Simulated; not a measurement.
# N vacancy in Li₉S₃N: how the atoms around it move

An N vacancy in Li₉S₃N, a crystal with space group Pm3̄m: charge state +3, in a supercell of 103 atoms. The atoms were relaxed with PBEsol.

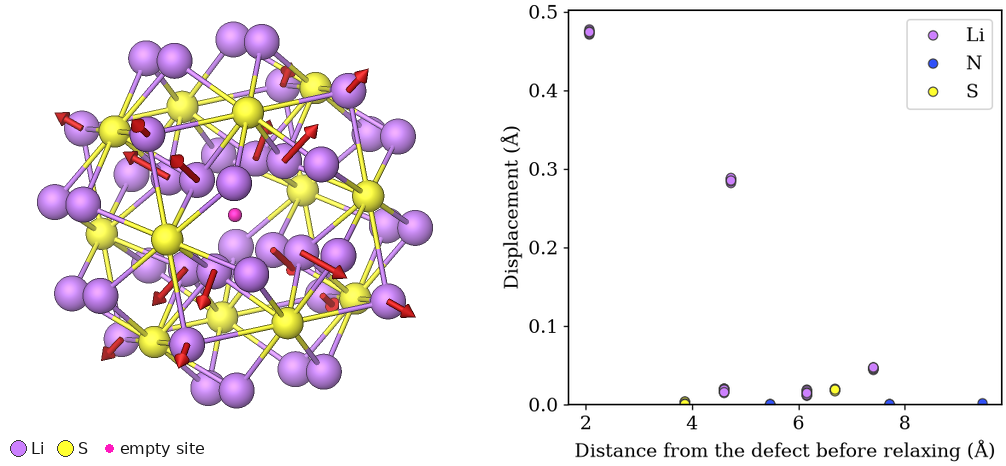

Left: the surroundings of the defect before relaxing, with arrows 3 times as long as the displacements. Right: how far each atom moves.

The nearest neighbours of the empty site are eight Li. Their distance from it grows from 2.05 to 2.52 Å on average. The largest displacement is 0.48 Å; beyond 5.5 Å, half the shortest distance between a defect and its periodic image, no atom moves by more than 0.05 Å.

Run time: 62 s on 4 threads of Intel Xeon 6975P-C (Granite Rapids), shared host (relaxation of atoms, PBEsol, Li72S24N7, 103 atoms, charge +3, k-mesh 1×1×1, cutoff 420 eV).
